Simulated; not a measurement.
## Single-point calculation of ScZn

The run: single-point calculation of ScZn (2 atoms in the cell). Method and program: DFT LDA, scalar-relativistic, plane waves, PAW, no spin polarisation.

The structure derives from an entry of the Crystallography Open Database. It belongs to a series of runs on one base structure; here: strain -0.050 along x and y, -0.050 along z, atoms carried along. Figures and captions count atoms from 1; the log counts them from 0 in places.

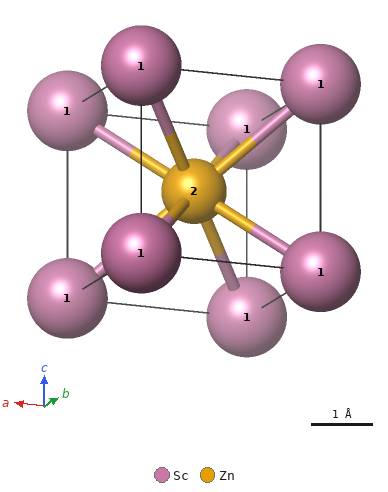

*The structure as given in the input (ball-and-stick view of the cell of the calculation, seen at an oblique angle; atoms are numbered from 1 in the order of the input).*

Near neighbours in the crystal (not all of them lie inside the picture): Sc has 8 Zn at 2.76 Å; Zn has 8 Sc at 2.76 Å.

Input
```yaml
crystal:
  lattice:
    - [3.1825, 0.0, 0.0]
    - [0.0, 3.1825, 0.0]
    - [0.0, 0.0, 3.1825]
  atoms:
    - { symbol: Sc, position: [0.0, 0.0, 0.0] }
    - { symbol: Zn, position: [0.5, 0.5, 0.5] }
basis:
  ecutwfc: 420
kpoints:
  mp_grid: { grid: [14, 14, 14] }
hamiltonian:
  xc: lda
scf:
  occupations: { method: gaussian, width: 0.15 }
output:
  forces: true
  stress: true
  eigenvalues: true
```

Output
```
Engine: dft, x86_64-unknown-linux-gnu
Pseudopotentials: kind: paw
Pseudopotential: Sc, paw, valence charge 11, recommended cutoff 420 eV (normal), Sc.paw
Pseudopotential: Zn, paw, valence charge 12, recommended cutoff 420 eV (normal), Zn.paw
Functional definition: SPW92
  exchange = slater_x
  correlation = pw_c
Crystal: 2 atoms, lattice volume = 32.233 Å³
Basis set: ecut = 420 eV, 619 PW (Γ)
Bands: 16, of which v1, the nominal top of the filled ones, is band 12 counted from 1 (11 counted from 0)
Symmetry: 48 space group operations
Space group: Pm-3m (ITA 221), of the structure as read, at distance tolerance 3.2e-5 Å
k-points: 120 of 2744
Non-local potential: Sc, projectors of the file, l = 0: 3, l = 1: 2, l = 2: 3, l = 3: 1
Non-local potential: Zn, projectors of the file, l = 0: 2, l = 1: 2, l = 2: 3, l = 3: 1
PAW form: soft (Blöchl's): semilocal exchange-correlation on the pseudo side does not see the compensation charge
PAW frozen core: Sc, regenerated for the run's functional, and the local potential with it (the file was generated under x = pbe(κ = 0.804, μ = 0.2195149727645171), c = pbe(β = 0.06672455060314922))
PAW frozen core: Zn, regenerated for the run's functional, and the local potential with it (the file was generated under x = pbe(κ = 0.804, μ = 0.2195149727645171), c = pbe(β = 0.06672455060314922))
PAW one-centre angular grid: Sc, 590 points (default); XC on 64 Gauss nodes
PAW one-centre angular grid: Zn, 590 points (default); XC on 64 Gauss nodes
Initial density: superposition of atomic densities (neutral atoms: chi_scale 0, normalization atom), corrected by the library's trained network
Initial wavefunctions: pseudopotential atomic-orbital guess
Functional: x = slater, c = lda
SCF iter   1: F=—  HF=-5336.040306 eV  |F-HF|=—  |Δ(HF+E_count)|=         —  Δρ=6.01e-3  dr2=1.17e-2  ethr=1.77e-3  ⟨swp⟩=4.9  Hψ=8782  notcnv=0
preconditioner: auto → none  [metal: Δε(μ)=0.018 eV  Ē_g=14.627 eV  σ=0.150 eV  W_gap=0.07  n_scr=6 (ndim 8)  ℏωp=30.0 eV  f_vac=0.000  D(μ)=1.92/eV (n_scr^D=18)  sad-step TF]
SCF iter   2: F=—  HF=-5336.037166 eV  |F-HF|=—  |Δ(HF+E_count)|=   3.14e-3  Δρ=2.93e-3  dr2=2.08e-3  ethr=5.10e-5  ⟨swp⟩=1.0  Hψ=2893  notcnv=0
SCF iter   3: F=—  HF=-5336.036721 eV  |F-HF|=—  |Δ(HF+E_count)|=   4.46e-4  Δρ=5.91e-4  dr2=7.30e-5  ethr=9.06e-6  ⟨swp⟩=2.9  Hψ=2923  notcnv=0
SCF iter   4: F=—  HF=-5336.036783 eV  |F-HF|=—  |Δ(HF+E_count)|=   6.27e-5  Δρ=9.49e-4  dr2=1.67e-4  ethr=3.17e-7  ⟨swp⟩=2.0  Hψ=2841  notcnv=0
SCF iter   5: F=—  HF=-5336.036726 eV  |F-HF|=—  |Δ(HF+E_count)|=   5.68e-5  Δρ=5.80e-5  dr2=9.73e-7  ethr=3.17e-7  ⟨swp⟩=2.0  Hψ=2834  notcnv=0
SCF iter   6: F=-5336.036726 eV  HF=-5336.036726 eV  |F-HF|=4.22e-8  |Δ(HF+E_count)|=   6.68e-8  Δρ=1.25e-5  dr2=5.81e-8  ethr=4.35e-10  ⟨swp⟩=5.3  Hψ=8567  notcnv=0
SCF 1 converged in 6 iterations: F = -5336.036726 eV  dr2 = 5.81e-8
  greatest PAW one-centre occupation: 0.998 electrons in one spin orbital (limit 2), on the Sc atom at site 0 (counted from 0), in its partial waves of l = 0
SCF converged after 6 iterations
Free energy (F): -5336.036726 eV
Harris-Foulkes:  -5336.036726 eV  (|F-HF|=4.22e-8)
Internal energy: -5336.013622 eV  (E = F + TS)
E sigma→0 (E₀):  -5336.025174 eV
Entropy (-TS):   -0.023105 eV (-11.552 meV/atom)
Fermi energy:    12.304021 eV
--- Per-component energies (eV) ---
  E_band       = -66.228413
  E_kinetic    = 397.333555
  E_local      = -2229.700342  (includes V_loc(G=0)·N_el)
  E_nonlocal   = 696.120410
  E_hartree    = 880.204123
  E_xc         = -242.508472
  E_vxc        = -186.880787  (∫ρ·V_xc dr)
  E_paw        = -2659.367722  (= ΣΔE_a)
  E_vpaw       = -503.510656  (= ΣTr[D̂ρ^β])
  E_aug_tail   = -0.000388  (compensation charges beyond the density's cutoff)
  E_ewald      = -2179.956850
  E_core_change = 1.862064  (= ΣΔE_core)
  E_smearing   = -0.023105  (= −TS)
  E_closure    = -0.000000  (closes the sum)
  Σ components = -5336.036726   (vs F -5336.036726, Δ=0.00e0)
--- Forces (eV/Å), atoms counted from 1 ---
  atom   1  Sc    -0.00000000     0.00000000     0.00000000
  atom   2  Zn     0.00000000    -0.00000000     0.00000000
  max |Σ_I F_I| component: 1.13e-29 eV/Å
--- Stress (GPa, compression-positive) ---
        7.320763      -0.000000       0.000000
       -0.000000       7.320763       0.000000
        0.000000       0.000000       7.320763
  P = ⅓ Tr σ = 7.3208 GPa (73.208 kbar)
--- Band table (eV; the first three rows and the last of 120) ---
  k-point 0: bands = ["-36.4257", "-15.2303", "-15.2303", "-15.2303", "4.0944", "4.7673", "4.7673", "5.1882", "5.1882", "5.1882", "12.3597", "12.3597", "15.7508", "15.7508", "15.7508", "18.4322"]
  k-point 1: bands = ["-36.4242", "-15.2466", "-15.2290", "-15.2290", "4.1816", "4.7739", "4.7848", "5.1842", "5.1842", "5.1902", "12.3397", "12.3707", "15.5498", "15.5498", "15.7511", "18.0688"]
  k-point 2: bands = ["-36.4198", "-15.2920", "-15.2252", "-15.2252", "4.4330", "4.7925", "4.8417", "5.1730", "5.1730", "5.1960", "12.2252", "12.4024", "15.1110", "15.1110", "15.7521", "17.3239"]
  k-point 119: bands = ["-36.3349", "-15.4592", "-15.4592", "-15.4592", "4.9418", "4.9418", "4.9418", "5.4313", "5.4313", "10.2554", "10.2554", "10.2554", "13.5783", "16.6981", "16.6981", "18.2885"]
```

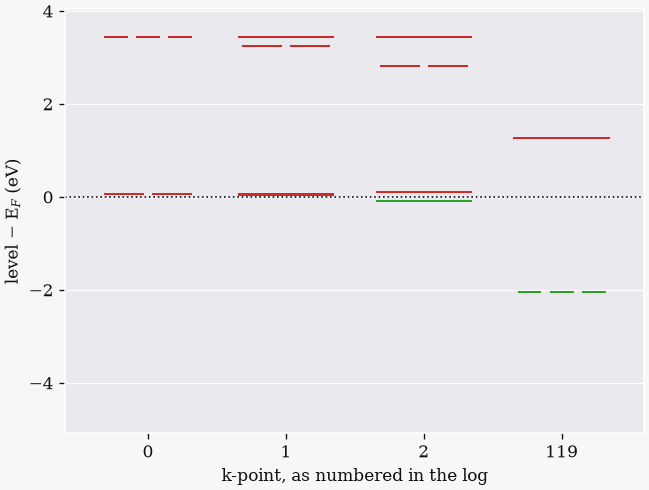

*Kohn–Sham levels near the Fermi level (dotted) at the few k-points that the log prints; levels within 0.02 eV of each other stand side by side.*

The system is metallic on the full mesh.

Summary

```tsv
quantity	value
outcome	converged
space group (tolerance 0.01 Å)	Pm-3m (221)
electrons treated	23
free energy	−5336.0367 eV
Fermi energy	12.304 eV
gap on the k-point mesh	none (metallic)
pressure	7.32 GPa
largest force (length of the vector)	under 0.001 eV/Å
hardware	1 thread of an x86-64 CPU, shared host
wall time	3.3 s
peak memory	0.41 GiB
```

The cell is under a pressure of 7.3 GPa at this level, so it is not at its equilibrium volume.
